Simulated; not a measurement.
## Molecular dynamics of GeNH4S

- system: GeNH4S, multiplicity 2
- method: UKS r2SCAN/def2-SVP

The geometry comes from this level: PBE0-D4/def2-TZVP. Figures and captions count atoms from 1; the log counts them from 0 in places.

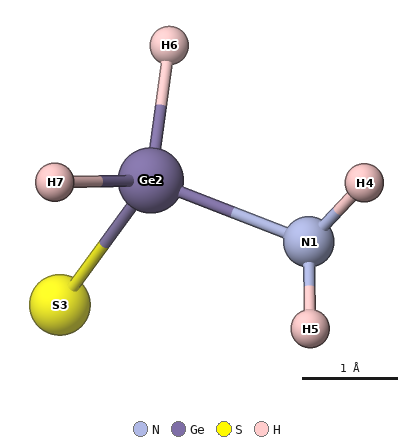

Figure 1. The structure as given in the input (ball-and-stick view, seen at a tilt; atoms are numbered from 1 in the order of the input). Sticks mark near contacts.

## The input
```yaml
crystal:
  periodic: [false, false, false]
  atoms:
    - {symbol: N, position_ang: [-1.052194, 0.141784, -0.526371]}
    - {symbol: Ge, position_ang: [0.521784, -0.021960, 0.395561]}
    - {symbol: S, position_ang: [0.877751, -2.156040, 0.823061]}
    - {symbol: H, position_ang: [-1.392864, 1.088944, -0.618828]}
    - {symbol: H, position_ang: [-1.064846, -0.311545, -1.429101]}
    - {symbol: H, position_ang: [0.364299, 0.808958, 1.677712]}
    - {symbol: H, position_ang: [1.807369, 0.381858, -0.367733]}
basis:
  gaussian: {orbitals: def2-SVP}
magnetization: {spin_polarized: true, initial_magnetization: 1}
hamiltonian: {xc: {name: r2SCAN}}
md: {timestep: 1 fs, n_steps: 20, ensemble: nvt_langevin, temperature: 700, initial_velocities: maxwell_boltzmann, friction: 0.01, seed: 304}
```

Machine: 4 threads of AMD EPYC, 15 GiB of memory available, shared host.

Run as:
```bash
dft run in.yaml --threads 4 --pin off --events-out ev --progress --plain --max-ram 10444MiB
```

## Log
```
Functional definition: r2SCAN
  name "r2SCAN"
  cite "Furness, Kaplan, Ning, Perdew & Sun, J. Phys. Chem. Lett. 11, 8208 (2020) doi:10.1021/acs.jpclett.0c02405"
  cite "Furness, Kaplan, Ning, Perdew & Sun, J. Phys. Chem. Lett. 11, 9248 (2020) doi:10.1021/acs.jpclett.0c03077"
  parent r2scan
  parameter k0 = 0.174
  parameter k1 = 0.065
  parameter a1 = 4.9479
  exchange = r2scan_x(k0 = k0, k1 = k1, a1 = a1)
  correlation = r2scan_c
960 factors; their error is unknown
mean field evaluation 1: about -68888.7261 eV, gradient 4.0e1 eV
mean field evaluation 2: about -68850.5141 eV, gradient 8.4e1 eV
mean field evaluation 4: about -68894.8061 eV, gradient 7.5e0 eV
mean field evaluation 8: about -68895.0988 eV, gradient 2.3e-1 eV
mean field evaluation 16: about -68895.0376 eV, gradient 2.8e-2 eV
mean field evaluation 32: about -68895.0377 eV, gradient 1.7e-5 eV
mean field -68895.03771586 eV, -2531.8459373241 hartree, gradient 1.3e-6 eV, S^2 0.754951; 4 other end points of the search recorded, 0 dependent functions left out
the calculation of the forces begins
reference -68895.03772541 eV, -2531.8459376749 hartree; 30, 29 occupied and 54, 55 virtual orbitals, 960 factors
md step     0: t =     0.00 fs  T =   600.0 K  F+E_penalty+E_count = -68895.03771586 eV  E_kin = 0.542892 eV  (140 SCF iters)
these checks for a lower state are left out or cut short: starts, cluster_reference, orbital_swaps, neighbouring_geometries, increment
960 factors; their error is unknown
mean field evaluation 64: about -68894.9568 eV, gradient 2.1e-5 eV
mean field -68894.95676582 eV, -2531.8429624651 hartree, gradient 7.1e-6 eV, S^2 0.754963; 0 other end points of the search recorded, 0 dependent functions left out
[... from here on the field's lines of each further geometry are left out, up to the last ...]
md step     1: t =     1.00 fs  T =   556.6 K  F+E_penalty+E_count = -68894.95676582 eV  E_kin = 0.503617 eV  (56 SCF iters)
md step     2: t =     2.00 fs  T =   486.4 K  F+E_penalty+E_count = -68894.86694351 eV  E_kin = 0.440124 eV  (90 SCF iters)
md step     3: t =     3.00 fs  T =   521.2 K  F+E_penalty+E_count = -68894.89391430 eV  E_kin = 0.471553 eV  (55 SCF iters)
md step     4: t =     4.00 fs  T =   519.5 K  F+E_penalty+E_count = -68894.88147509 eV  E_kin = 0.470084 eV  (61 SCF iters)
md step     5: t =     5.00 fs  T =   364.1 K  F+E_penalty+E_count = -68894.77658910 eV  E_kin = 0.329448 eV  (89 SCF iters)
md step     6: t =     6.00 fs  T =   301.9 K  F+E_penalty+E_count = -68894.70389299 eV  E_kin = 0.273157 eV  (61 SCF iters)
md step     7: t =     7.00 fs  T =   332.7 K  F+E_penalty+E_count = -68894.71718979 eV  E_kin = 0.300990 eV  (61 SCF iters)
md step     8: t =     8.00 fs  T =   387.8 K  F+E_penalty+E_count = -68894.77600625 eV  E_kin = 0.350909 eV  (61 SCF iters)
md step     9: t =     9.00 fs  T =   391.2 K  F+E_penalty+E_count = -68894.78607549 eV  E_kin = 0.353990 eV  (88 SCF iters)
md step    10: t =    10.00 fs  T =   314.0 K  F+E_penalty+E_count = -68894.71223074 eV  E_kin = 0.284137 eV  (95 SCF iters)
md step    11: t =    11.00 fs  T =   243.1 K  F+E_penalty+E_count = -68894.67389228 eV  E_kin = 0.220006 eV  (58 SCF iters)
md step    12: t =    12.00 fs  T =   310.6 K  F+E_penalty+E_count = -68894.72732010 eV  E_kin = 0.281082 eV  (60 SCF iters)
md step    13: t =    13.00 fs  T =   340.4 K  F+E_penalty+E_count = -68894.74547989 eV  E_kin = 0.307991 eV  (56 SCF iters)
md step    14: t =    14.00 fs  T =   271.0 K  F+E_penalty+E_count = -68894.69136010 eV  E_kin = 0.245213 eV  (57 SCF iters)
md step    15: t =    15.00 fs  T =   240.9 K  F+E_penalty+E_count = -68894.65281679 eV  E_kin = 0.217983 eV  (56 SCF iters)
md step    16: t =    16.00 fs  T =   278.7 K  F+E_penalty+E_count = -68894.67916409 eV  E_kin = 0.252178 eV  (60 SCF iters)
md step    17: t =    17.00 fs  T =   371.7 K  F+E_penalty+E_count = -68894.75844047 eV  E_kin = 0.336360 eV  (57 SCF iters)
md step    18: t =    18.00 fs  T =   488.0 K  F+E_penalty+E_count = -68894.83408961 eV  E_kin = 0.441576 eV  (57 SCF iters)
md step    19: t =    19.00 fs  T =   461.5 K  F+E_penalty+E_count = -68894.84501892 eV  E_kin = 0.417599 eV  (54 SCF iters)
the calculation of the forces begins
reference -68894.82446856 eV, -2531.8381006302 hartree; 30, 29 occupied and 54, 55 virtual orbitals, 960 factors
960 factors; their error is unknown
mean field evaluation 320: about -68894.8842 eV, gradient 9.3e-2 eV
mean field evaluation 352: about -68894.6594 eV, gradient 3.0e0 eV
mean field -68894.82445892 eV, -2531.8381002761 hartree, gradient 8.6e-6 eV, S^2 0.755021; 5 other end points of the search recorded, 0 dependent functions left out
the calculation of the forces begins
reference -68894.82446856 eV, -2531.8381006302 hartree; 30, 29 occupied and 54, 55 virtual orbitals, 960 factors
md step    20: t =    20.00 fs  T =   460.1 K  F+E_penalty+E_count = -68894.82445892 eV  E_kin = 0.416306 eV  (133 SCF iters)
```

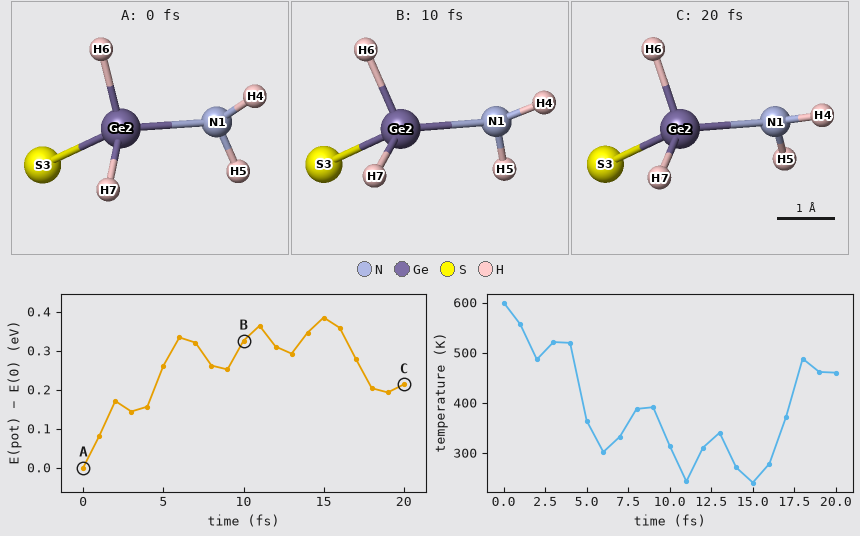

Figure 2. Frames of the molecular dynamics (ball-and-stick, seen at a tilt) above the curves, on which the letters mark them. The trajectory kept here has 21 frames over 20 fs. The temperature starts at 600 K, ranges from 241 to 600 K and averages 344 K over the second half. The potential energy ends 0.213 eV above its first value. After an unweighted best fit of the last frame on the first, the root-mean-square displacement is 0.26 Å, and H5 has moved furthest (0.43 Å).

```
Total energy: -68894.82446856 eV, -2531.8381006302 hartree
Atom 0 at    -1.053236     0.136427    -0.481551 Å, force     0.874889     2.279666     1.868765 eV/Å
Atom 1 at     0.558895    -0.010568     0.415209 Å, force    -0.168682     0.217275    -0.155990 eV/Å
Atom 2 at     0.844750    -2.141823     0.728832 Å, force     0.183431    -0.593862    -0.029714 eV/Å
Atom 3 at    -1.342391     1.016725    -0.900457 Å, force     0.127250     0.103360     0.058972 eV/Å
Atom 4 at    -1.222656    -0.583595    -1.097724 Å, force    -0.416907    -2.249118    -1.909916 eV/Å
Atom 5 at     0.341476     0.506791     1.821793 Å, force    -0.089370     0.340127     0.403542 eV/Å
Atom 6 at     1.932698     0.583529    -0.068966 Å, force    -0.510611    -0.097448    -0.235658 eV/Å
Dipole moment:    -0.062377     0.369795    -0.323270 e Å
```

## Trajectory as extended XYZ (Å, eV, eV/Å), 21 frames, from step=0 to step=20
```
7
Properties=species:S:1:pos:R:3:forces:R:3 step=0 time_fs=0.0 energy=-68895.03772 temperature=600.0
N    -1.0522    0.1418   -0.5264    0.1315  -0.1474   0.3902
Ge    0.5218   -0.0220    0.3956   -0.0754   0.0131  -0.0310
S     0.8778   -2.1560    0.8231    0.0357  -0.0583   0.0131
H    -1.3929    1.0889   -0.6188   -0.1293   0.3289  -0.0477
H    -1.0648   -0.3115   -1.4291   -0.0096  -0.1515  -0.3206
H     0.3643    0.8090    1.6777    0.0033   0.0116  -0.0194
H     1.8074    0.3819   -0.3677    0.0438   0.0036   0.0155
7
Properties=species:S:1:pos:R:3:forces:R:3 step=1 time_fs=1.0 energy=-68894.95677 temperature=556.6
N    -1.0585    0.1437   -0.5282    0.6817   0.3160   2.6058
Ge    0.5239   -0.0213    0.3958   -0.0133  -0.0048  -0.1651
S     0.8748   -2.1565    0.8209    0.0334  -0.0792  -0.0283
H    -1.4138    1.0727   -0.6140   -0.3240   0.8079  -0.1970
H    -1.0433   -0.3262   -1.3739   -0.1378  -1.1399  -2.3743
H     0.3886    0.7695    1.6920   -0.0716   0.1540   0.1327
H     1.8378    0.3987   -0.3355   -0.1685  -0.0540   0.0262
7
Properties=species:S:1:pos:R:3:forces:R:3 step=2 time_fs=2.0 energy=-68894.86694 temperature=486.4
N    -1.0638    0.1461   -0.5281    0.9153   0.7735   3.6790
Ge    0.5261   -0.0202    0.3960    0.0515  -0.0181  -0.2473
S     0.8722   -2.1571    0.8185    0.0285  -0.0922  -0.0717
H    -1.4384    1.0661   -0.6113   -0.3321   0.7955  -0.3244
H    -1.0178   -0.3496   -1.3382   -0.1951  -1.6425  -3.3340
H     0.4128    0.7306    1.7059   -0.1406   0.2831   0.2940
H     1.8642    0.4158   -0.3016   -0.3275  -0.0993   0.0045
7
Properties=species:S:1:pos:R:3:forces:R:3 step=3 time_fs=3.0 energy=-68894.89391 temperature=521.2
N    -1.0679    0.1487   -0.5254    0.9850   0.3004   2.4576
Ge    0.5283   -0.0191    0.3966    0.1345   0.0084  -0.2634
S     0.8696   -2.1575    0.8162    0.0216  -0.1008  -0.1139
H    -1.4646    1.0696   -0.6132   -0.1193   0.3088  -0.4215
H    -0.9924   -0.3923   -1.3348   -0.3667  -0.7430  -2.0338
H     0.4371    0.6963    1.7205   -0.2039   0.3667   0.4108
H     1.8881    0.4336   -0.2653   -0.4512  -0.1405  -0.0359
7
Properties=species:S:1:pos:R:3:forces:R:3 step=4 time_fs=4.0 energy=-68894.88148 temperature=519.5
N    -1.0707    0.1508   -0.5208    1.0062  -0.5870   0.4822
Ge    0.5304   -0.0182    0.3969    0.1862   0.0686  -0.1847
S     0.8664   -2.1576    0.8138    0.0169  -0.1132  -0.1518
H    -1.4910    1.0775   -0.6190    0.2041  -0.3425  -0.4619
H    -0.9730   -0.4457   -1.3522   -0.6421   0.7476  -0.0211
H     0.4570    0.6640    1.7390   -0.2574   0.3914   0.4361
H     1.9059    0.4525   -0.2273   -0.5139  -0.1649  -0.0988
7
Properties=species:S:1:pos:R:3:forces:R:3 step=5 time_fs=5.0 energy=-68894.77659 temperature=364.1
N    -1.0727    0.1514   -0.5162    1.0253  -1.2563  -0.7842
Ge    0.5327   -0.0174    0.3968    0.1559   0.1184  -0.0320
S     0.8633   -2.1573    0.8111    0.0148  -0.1311  -0.1808
H    -1.5148    1.0780   -0.6293    0.4339  -0.7158  -0.4550
H    -0.9602   -0.4914   -1.3693   -0.8364   1.7584   1.2475
H     0.4711    0.6338    1.7587   -0.3024   0.3803   0.3967
H     1.9158    0.4684   -0.1892   -0.4911  -0.1539  -0.1923
7
Properties=species:S:1:pos:R:3:forces:R:3 step=6 time_fs=6.0 energy=-68894.70389 temperature=301.9
N    -1.0731    0.1510   -0.5119    1.0375  -1.5943  -1.2516
Ge    0.5351   -0.0168    0.3965    0.0598   0.1528   0.2062
S     0.8604   -2.1565    0.8076    0.0136  -0.1581  -0.1973
H    -1.5310    1.0691   -0.6461    0.5131  -0.7547  -0.4101
H    -0.9575   -0.5202   -1.3686   -0.8947   2.1197   1.6740
H     0.4830    0.6089    1.7790   -0.3408   0.3378   0.2915
H     1.9197    0.4769   -0.1516   -0.3886  -0.1032  -0.3127
7
Properties=species:S:1:pos:R:3:forces:R:3 step=7 time_fs=7.0 energy=-68894.71719 temperature=332.7
N    -1.0718    0.1496   -0.5080    1.0267  -1.5992  -1.1310
Ge    0.5373   -0.0163    0.3961   -0.1110   0.1672   0.5439
S     0.8571   -2.1553    0.8038    0.0131  -0.1930  -0.2024
H    -1.5380    1.0544   -0.6689    0.4815  -0.5867  -0.3423
H    -0.9630   -0.5313   -1.3462   -0.8485   1.9517   1.4652
H     0.4894    0.5894    1.8000   -0.3677   0.2687   0.1269
H     1.9178    0.4789   -0.1132   -0.1941  -0.0087  -0.4604
7
Properties=species:S:1:pos:R:3:forces:R:3 step=8 time_fs=8.0 energy=-68894.77601 temperature=387.8
N    -1.0697    0.1465   -0.5048    0.9582  -1.1322  -0.4499
Ge    0.5395   -0.0161    0.3958   -0.3123   0.1694   0.9190
S     0.8537   -2.1543    0.8000    0.0123  -0.2263  -0.1990
H    -1.5395    1.0356   -0.6976    0.3984  -0.3161  -0.2469
H    -0.9769   -0.5258   -1.3084   -0.7029   1.2181   0.6625
H     0.4896    0.5751    1.8218   -0.3780   0.1829  -0.0889
H     1.9153    0.4753   -0.0782    0.0244   0.1043  -0.5967
7
Properties=species:S:1:pos:R:3:forces:R:3 step=9 time_fs=9.0 energy=-68894.78607 temperature=391.2
N    -1.0672    0.1429   -0.5022    0.7890  -0.0230   0.7912
Ge    0.5414   -0.0158    0.3956   -0.4783   0.1585   1.2574
S     0.8506   -2.1535    0.7955    0.0098  -0.2582  -0.1918
H    -1.5383    1.0170   -0.7307    0.3393  -0.0661  -0.1115
H    -0.9961   -0.5076   -1.2660   -0.4845  -0.1262  -0.7301
H     0.4874    0.5621    1.8441   -0.3796   0.1042  -0.3156
H     1.9157    0.4675   -0.0481    0.2043   0.2106  -0.6996
7
Properties=species:S:1:pos:R:3:forces:R:3 step=10 time_fs=10.0 energy=-68894.71223 temperature=314.0
N    -1.0643    0.1404   -0.4991    0.5781   1.2815   2.0706
Ge    0.5430   -0.0151    0.3959   -0.5545   0.1488   1.4969
S     0.8476   -2.1525    0.7911    0.0074  -0.2868  -0.1859
H    -1.5370    0.9989   -0.7686    0.3301   0.1346   0.0550
H    -1.0144   -0.4902   -1.2320   -0.2885  -1.6173  -2.1865
H     0.4803    0.5464    1.8649   -0.3651   0.0547  -0.5039
H     1.9196    0.4605   -0.0264    0.2925   0.2845  -0.7462
7
Properties=species:S:1:pos:R:3:forces:R:3 step=11 time_fs=11.0 energy=-68894.67389 temperature=243.1
N    -1.0615    0.1388   -0.4945    0.4145   1.6534   2.1985
Ge    0.5443   -0.0143    0.3962   -0.5138   0.1496   1.5935
S     0.8454   -2.1514    0.7870    0.0074  -0.3107  -0.1811
H    -1.5342    0.9812   -0.8088    0.3503   0.3034   0.2140
H    -1.0341   -0.4904   -1.2187   -0.1883  -2.1437  -2.4772
H     0.4686    0.5316    1.8783   -0.3401   0.0395  -0.6065
H     1.9269    0.4582   -0.0123    0.2700   0.3085  -0.7412
7
Properties=species:S:1:pos:R:3:forces:R:3 step=12 time_fs=12.0 energy=-68894.72732 temperature=310.6
N    -1.0592    0.1383   -0.4885    0.1789   0.8076   0.7995
Ge    0.5452   -0.0137    0.3967   -0.3275   0.1522   1.5162
S     0.8440   -2.1504    0.7825    0.0123  -0.3383  -0.1765
H    -1.5298    0.9687   -0.8460    0.4423   0.3308   0.3800
H    -1.0586   -0.5101   -1.2305   -0.1082  -1.2977  -1.2387
H     0.4561    0.5168    1.8813   -0.3206   0.0689  -0.5869
H     1.9401    0.4600   -0.0024    0.1228   0.2764  -0.6934
7
Properties=species:S:1:pos:R:3:forces:R:3 step=13 time_fs=13.0 energy=-68894.74548 temperature=340.4
N    -1.0567    0.1390   -0.4824   -0.2325  -0.2762  -1.0460
Ge    0.5463   -0.0134    0.3980   -0.0702   0.1436   1.3268
S     0.8428   -2.1501    0.7769    0.0214  -0.3640  -0.1734
H    -1.5253    0.9647   -0.8776    0.6339   0.1257   0.5769
H    -1.0842   -0.5428   -1.2546    0.0410   0.0277   0.4214
H     0.4446    0.4996    1.8789   -0.3085   0.1291  -0.4822
H     1.9562    0.4656    0.0046   -0.0852   0.2141  -0.6235
7
Properties=species:S:1:pos:R:3:forces:R:3 step=14 time_fs=14.0 energy=-68894.69136 temperature=271.0
N    -1.0545    0.1394   -0.4780   -0.6261  -0.9402  -2.3024
Ge    0.5479   -0.0131    0.4000    0.1742   0.1272   1.0531
S     0.8422   -2.1501    0.7708    0.0357  -0.3909  -0.1687
H    -1.5167    0.9660   -0.9019    0.8005  -0.1192   0.7391
H    -1.1086   -0.5754   -1.2745    0.2173   0.9767   1.5335
H     0.4335    0.4834    1.8720   -0.3005   0.2074  -0.3097
H     1.9715    0.4750    0.0068   -0.3012   0.1389  -0.5450
7
Properties=species:S:1:pos:R:3:forces:R:3 step=15 time_fs=15.0 energy=-68894.65282 temperature=240.9
N    -1.0526    0.1389   -0.4759   -0.8213  -1.2397  -2.7738
Ge    0.5495   -0.0133    0.4024    0.3571   0.1364   0.7595
S     0.8418   -2.1495    0.7646    0.0566  -0.4286  -0.1561
H    -1.4997    0.9682   -0.9166    0.8220  -0.1869   0.7803
H    -1.1338   -0.5972   -1.2793    0.3697   1.3873   1.9832
H     0.4197    0.4744    1.8632   -0.2807   0.2738  -0.1391
H     1.9832    0.4876    0.0003   -0.5035   0.0577  -0.4540
7
Properties=species:S:1:pos:R:3:forces:R:3 step=16 time_fs=16.0 energy=-68894.67916 temperature=278.7
N    -1.0517    0.1385   -0.4761   -0.7876  -1.3179  -2.6204
Ge    0.5508   -0.0133    0.4048    0.4404   0.1778   0.5051
S     0.8415   -2.1485    0.7577    0.0807  -0.4644  -0.1381
H    -1.4776    0.9711   -0.9215    0.7192  -0.0892   0.6914
H    -1.1575   -0.6082   -1.2650    0.4533   1.4037   1.9378
H     0.4039    0.4729    1.8557   -0.2466   0.3105  -0.0148
H     1.9879    0.5050   -0.0133   -0.6595  -0.0205  -0.3611
7
Properties=species:S:1:pos:R:3:forces:R:3 step=17 time_fs=17.0 energy=-68894.75844 temperature=371.7
N    -1.0522    0.1380   -0.4776   -0.5822  -0.9735  -1.9399
Ge    0.5521   -0.0129    0.4073    0.4325   0.2241   0.2571
S     0.8415   -2.1470    0.7506    0.1058  -0.4950  -0.1176
H    -1.4520    0.9772   -0.9220    0.5856   0.0254   0.5641
H    -1.1788   -0.6065   -1.2318    0.4295   0.9728   1.4018
H     0.3881    0.4764    1.8465   -0.2122   0.3377   0.1191
H     1.9859    0.5274   -0.0276   -0.7591  -0.0915  -0.2846
7
Properties=species:S:1:pos:R:3:forces:R:3 step=18 time_fs=18.0 energy=-68894.83409 temperature=488.0
N    -1.0533    0.1370   -0.4795   -0.1969  -0.0078  -0.7295
Ge    0.5540   -0.0123    0.4097    0.3136   0.2496   0.0341
S     0.8419   -2.1453    0.7430    0.1327  -0.5281  -0.0925
H    -1.4206    0.9882   -0.9189    0.4528   0.0769   0.4340
H    -1.1968   -0.5942   -1.1859    0.2464  -0.0135   0.3341
H     0.3720    0.4827    1.8364   -0.1782   0.3579   0.2586
H     1.9759    0.5509   -0.0404   -0.7705  -0.1350  -0.2388
7
Properties=species:S:1:pos:R:3:forces:R:3 step=19 time_fs=19.0 energy=-68894.84502 temperature=461.5
N    -1.0539    0.1363   -0.4811    0.3719   1.3001   0.8001
Ge    0.5565   -0.0117    0.4123    0.1099   0.2539  -0.1154
S     0.8431   -2.1436    0.7355    0.1599  -0.5627  -0.0630
H    -1.3833    1.0018   -0.9099    0.2857   0.1326   0.2501
H    -1.2104   -0.5819   -1.1382   -0.0950  -1.3401  -1.0104
H     0.3573    0.4924    1.8281   -0.1393   0.3595   0.3576
H     1.9577    0.5714   -0.0549   -0.6931  -0.1432  -0.2190
7
Properties=species:S:1:pos:R:3:forces:R:3 step=20 time_fs=20.0 energy=-68894.82446 temperature=460.1
N    -1.0532    0.1364   -0.4816    0.8749   2.2797   1.8688
Ge    0.5589   -0.0106    0.4152   -0.1687   0.2173  -0.1560
S     0.8448   -2.1418    0.7288    0.1834  -0.5939  -0.0297
H    -1.3424    1.0167   -0.9005    0.1273   0.1034   0.0590
H    -1.2227   -0.5836   -1.0977   -0.4169  -2.2491  -1.9099
H     0.3415    0.5068    1.8218   -0.0894   0.3401   0.4035
H     1.9327    0.5835   -0.0690   -0.5106  -0.0974  -0.2357
```

## Summary

```csv
quantity,value
outcome,finished
mean temperature over the second half,344 K
trajectory,"20 steps, 20 fs"
ensemble,nvt_langevin
temperature in the input,700 K
time step,1 fs
potential energy (last step),−68894.8245 eV
⟨S²⟩ (last step),0.755
SCF solution under orbital rotations (last step),stable
largest force (length of the vector) (last step),3.075 eV/Å
dipole moment (last step),2.38 D
wall time,31 s (CPU time 2 min)
peak memory,0.36 GiB
```

## Remarks

So short a trajectory is not equilibrated. The logged temperature at the start can lie below the typed one, since it is counted over all degrees of freedom. The temperature stays far from the 700 K of the thermostat over the second half: the run isn't equilibrated.
